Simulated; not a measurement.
# Charge state −1 of V_Ca-H in CaO (Fm-3m), part 2 of 2

One charge state (−1) of a complex in CaO (Fm-3m), run in a cell of 54 host atoms with 1 Ca taken out and 1 H put in.

Plane-wave PAW DFT, r2SCAN; relaxation and single points of a defect supercell at fixed charge in a uniform background.

So far. Step 2 (Relaxing the atoms, r2SCAN): Neighbours of the added atoms: H54: O28 0.97, Ca35 2.68, Ca47 2.68 Å.

## (3) Single point

Level of this step: plane-wave PAW DFT, r2SCAN; single point of a charged defect supercell on the structure relaxed with r2SCAN; PAW set soft_1.

The relaxed structure is kept and the sampling changed to a 2×2×2 shifted mesh. This run also reports how far each state near the gap is spread.

The sampling is now a 2×2×2 shifted mesh.

The input, qm1.point/input.yaml:

```yaml
crystal:
  checkpoint: "../qm1.relax.run"
  host: checkpoint
total_charge: -1
basis:
  ecutwfc: 500
  xc_grid: 2
hamiltonian:
  xc: r2scan
  pseudopotentials: { kind: paw, paw: { folder: soft_1 } }
kpoints:
  mp_grid: { grid: [2, 2, 2], shift: [0.5, 0.5, 0.5] }
scf:
  occupations: { method: fermi_dirac, width: 0.01 }
  max_iter: 60
output:
  forces: true
  eigenvalues: true
  charged_corrections:
    epsilon: 3.85
    static_epsilon: 16.67
    defect_position: [0.666667, 0.666667, 0.333333]
  eigenstates: { localisation: true }
  populations: true
  band_densities: [{ bands: [v1, v1] }, { bands: [c1, c1] }]
  write_density: true
  write_potential: true
  volumetric_format: npy
checkpoint:
  read: "../qm1.relax.run"
  write: "../qm1.point.run"
  compress: false
  write_wavefunctions: false
  write_every: 100000
```

Launch:

```bash
$ dft run input.yaml --threads 4 --pin off --max-ram 15073MiB --backend cpu --events-out ev --progress --plain --runs-dir out
```

Numbers of over 12 decimals in the logs are rounded to 6 here.

Output:

```text
[...]
crystal.checkpoint: the structure is that of <dir>, a `relax` run, at its step 6: its result, under r2scan at a charge of -1 e; 54 atoms read, 0 with a starting moment; crystal.structure_sha256 for this input is
[...]
Crystal: 54 atoms, lattice volume = 744.345 Å³
Basis set: ecut = 500 eV, 18883 PW (Γ), exchange–correlation on 150×150×150 points (8 copies of the dense FFT grid, shifted against one another)
Bands: 266, of which v1, the nominal top of the filled ones, is band 212 counted from 1 (211 counted from 0)
Symmetry: 1 space group operations
[...]
k-points: 4 of 8 (time reversal used)
[...]
SCF iter   6: F=-62821.097409 eV  HF=-62821.097409 eV  |F-HF|=1.88e-8  |Δ(HF+E_count)|=   1.59e-8  Δρ=2.50e-6  dr2=3.47e-8  dr2_τ=5.08e-9  ethr=2.36e-11  ⟨swp⟩=24.2  Hψ=9428  notcnv=0
SCF 1 converged in 6 iterations: F = -62821.097409 eV  dr2 = 3.47e-8
[...]
SCF converged after 6 iterations
Free energy (F): -62821.097409 eV
[...]
Internal energy: -62821.097409 eV  (E = F + TS)
E sigma→0 (E₀):  -62821.097409 eV
Fermi energy:    9.384129 eV
[...]
--- Forces (eV/Å), atoms counted from 1 ---
  atom   1  Ca     0.00404201     0.00298270     0.00729215
  atom   2  O     -0.00266817    -0.00301930    -0.00143739
  [... 10 atoms left out ...]
  atom  13  Ca    -0.00299384     0.00621648     0.00723598
  [... 1 atom left out ...]
  atom  15  Ca    -0.00264981     0.01254682     0.01149217
  [... 12 atoms left out ...]
  atom  28  O      0.00129241    -0.00115229    -0.03075116
  [... 3 atoms left out ...]
  atom  32  O      0.00533025     0.00862939     0.00796850
  [... 1 atom left out ...]
  atom  34  O     -0.01089401    -0.00794322    -0.00169858
  [... 4 atoms left out ...]
  atom  39  Ca     0.01073935    -0.00323137     0.01201465
  [... 4 atoms left out ...]
  atom  44  O      0.00845138     0.00528350     0.00984824
  [... 1 atom left out ...]
  atom  46  O     -0.00646286    -0.01263113    -0.00359755
  [... 3 atoms left out ...]
  atom  50  O     -0.00725664    -0.00955741    -0.01269629
  [... 3 atoms left out ...]
  atom  54  H     -0.00226808    -0.00084071     0.02207778
  max |Σ_I F_I| component: 4.62e-2 eV/Å
--- Charged-cell corrections in eV (Makov–Payne, q = -1.000 e, ε = 3.850 of the electrons, 16.670 with the ions) ---
[...]
E_corr1          = +0.595995  (monopole, q²α_M/2εL)
  F Makov-Payne    = n/a  (the rows are of the electrons' constant alone; dft place-levels tells what screens the charge)
[...]
--- Band table (eV) ---
[...]
[... further k-points left out ...]
--- Löwdin populations: 54 sites ---
  site symbol       q [e]
     0     Ca      8.3364
     1      O      7.3701
  [... 10 atoms left out ...]
    12     Ca      8.3336
  [... 1 atom left out ...]
    14     Ca      8.3335
  [... 12 atoms left out ...]
    27      O      7.0773
  [... 3 atoms left out ...]
    31      O      7.3745
  [... 1 atom left out ...]
    33      O      7.3745
  [... 4 atoms left out ...]
    38     Ca      8.3335
  [... 4 atoms left out ...]
    43      O      7.3745
  [... 1 atom left out ...]
    45      O      7.3745
  [... 3 atoms left out ...]
    49      O      7.3767
  [... 3 atoms left out ...]
    53      H      0.6325
  spilling = 0.018580 (of n_electrons = 424.000000)
--- Band densities, each state counted as filled ---
  window                                       electrons  max residual (eV)  cut levels
  bands: [v1, v1]                               2.000000             1.4e-9           0
  bands: [c1, c1]                               2.000000             4.4e-4           0
```

Wall time 96 s (4 threads of Arm Neoverse V2, shared host); peak memory 4.6 GiB.

Under r2SCAN at a 2×2×2 shifted mesh the largest force component on this structure is 0.03 eV/Å.

From eigenstates.tsv, first k-point; energies on the run's zero. The participation number counts the atoms that a state is spread over, of 54; bands count from 0.

| spin | band | energy (eV) | occupation | participation | largest share on | share |
| --- | --- | --- | --- | --- | --- | --- |
| both | 206 | 6.787 | 2.00 | 18.0 | O50 | 0.12 |
| both | 207 | 6.845 | 2.00 | 15.4 | O50 | 0.19 |
| both | 208 | 6.941 | 2.00 | 14.2 | O50 | 0.16 |
| both | 209 | 6.942 | 2.00 | 10.1 | O34 | 0.15 |
| both | 210 | 7.074 | 2.00 | 14.2 | O50 | 0.19 |
| both | 211 | 7.148 | 2.00 | 11.0 | O44 | 0.14 |
| both | 212 | 11.820 | 0.00 | 40.8 | Ca5 | 0.04 |
| both | 213 | 11.847 | 0.00 | 43.2 | Ca25 | 0.03 |
| both | 214 | 11.875 | 0.00 | 44.0 | Ca31 | 0.04 |
| both | 215 | 12.339 | 0.00 | 40.9 | Ca29 | 0.06 |
| both | 216 | 12.355 | 0.00 | 41.7 | Ca29 | 0.05 |

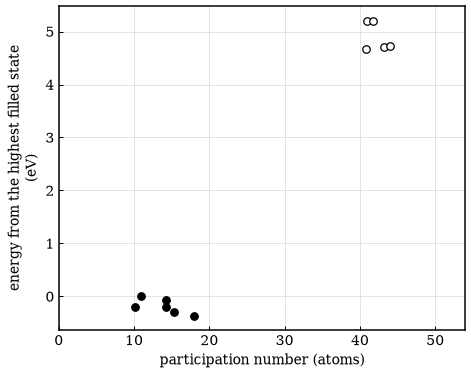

States next to the filling edge at the first k-point: energy against spread. Filled marks are occupied, open marks empty.

Under r2SCAN at the first k-point of a 2×2×2 shifted mesh, the highest filled state is spread over 11 of 54 atoms, and the lowest empty one, 4.67 eV above it, is spread over 41 of 54 atoms.

Valence electrons by atom (Löwdin), nearest atoms first, with the excess over far atoms of the same element, which can also hold differences between inequivalent host sites (the log counts sites from 0):

```
atom  distance from the centre (Å)  electrons  excess
 H54                          1.36      0.632       -
 O28                          2.33      7.077  -0.294
 O46                          2.56      7.375   0.003
 O34                          2.56      7.375   0.003
 O44                          2.56      7.375   0.003
 O32                          2.56      7.375   0.003
 O50                          2.56      7.377   0.005
Ca15                          3.28      8.334  -0.004
```

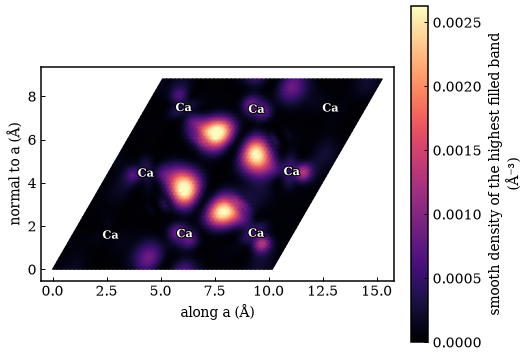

Smooth density of the highest filled band in the ac plane at fractional y = 0.667, through the centre, with atoms of Ca within 0.45 Å of it.

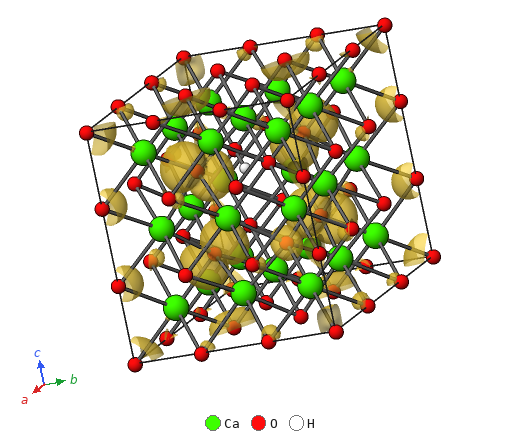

Surface of smooth density of the highest filled band = 0.014 Å⁻³, which holds about 70 % of the integral of its size. Bonds to atoms that aren't drawn are left out.

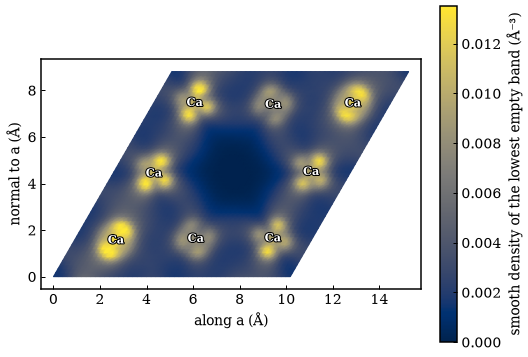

Smooth density of the lowest empty band in the ac plane at fractional y = 0.667, through the centre, with atoms of Ca within 0.45 Å of it.

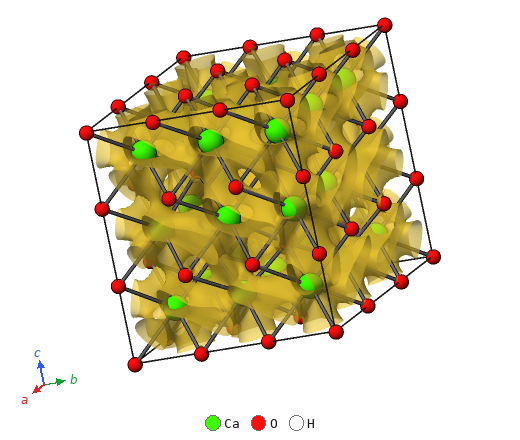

Surface of smooth density of the lowest empty band = 0.0026 Å⁻³, which holds about 70 % of the integral of its size. Bonds to atoms that aren't drawn are left out.

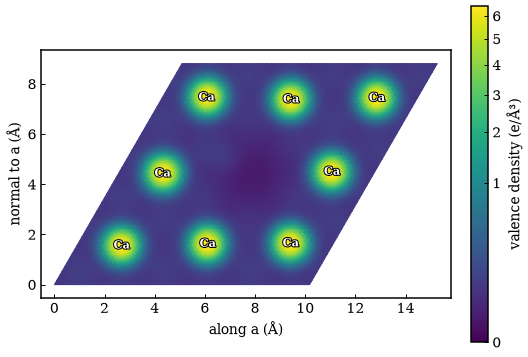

Valence density in the ac plane at fractional y = 0.667, through the centre, with atoms of Ca within 0.45 Å of it. It is the smooth field of the valence electrons, not physical close to the nuclei. The colour scale is stretched toward low values.

From the caveats of place-levels on the r2SCAN run of this state at a 2×2×2 shifted mesh, each cut to its opening words:

- charge −1: it parts from the run at its places by a charge that spreads by about 3 Å along one vector (1.4 Å or more is wide), by its potential at epsilon 3.85, taken for [...]
- charge −1: its alignment with the host at atomic sites is doubtful: the cell is too small to show whether the defect's potential has decayed: take a larger one

## (4) Outcome

```json
{"charge": "−1", "total moment": "none, the run has no spin polarisation", "energy gained in the first finished relaxation of this state as set up": "1.77 eV, from the start as set up", "largest displacement from the places given at the start": "0.17 Å", "atoms nearest to the centre": "H 1.36, O 2.33, O 2.56, O 2.56, O 2.56, O 2.56, O 2.56 Å", "highest filled state at the first k-point": "spread over 11 of 54 atoms", "lowest empty state at the first k-point": "4.67 eV above it, spread over 41 of 54 atoms"}
```

**Reading.** At charge −1 the cell relaxes by 1.77 eV from its start (a figure that depends in part on that start) in its first finished relaxation; after the last one (r2SCAN) atoms stand up to 0.17 Å from the places given at the start; at the first k-point the highest filled state is spread over 11 of 54 atoms and the lowest empty one lies 4.67 eV above it. place-levels (r2SCAN) holds charge −1 at 0 μB (lowest) and 2 μB (4.62 eV over the lowest), and puts (0/−1) at 0.14 eV above the valence top, with a gap of 4.20 eV. The energy fell by 1.774 eV from the randomly displaced start; against the sites as typed, O50 ends farthest off, by 0.17 Å, once the mean shift is taken out. Against a neutral run at the same places, place-levels reads the difference in charge as wide (2.96 Å where it is widest against the cell, wide from 1.44 Å); the carrier so read can be that of either run. Limits: r2SCAN makes the gap too small and tends to spread out bound carriers.

[Logs are printed without paths, hosts, clocks, repeated set-up lines and the standing remarks that a program may print on its own settings, such as how far it seeks lower states.]

[Hosts, paths, dates, database ids (printed as entryN), source tags and the programs' standing remarks are cut or masked in the printed files.]

[A defect's name tells the site on which it was built; relaxed atoms can leave that site.]

[For some hosts the program warned that the k-mesh of the response run may be too coarse for force constants and the static dielectric constant; such warnings are not shown here.]
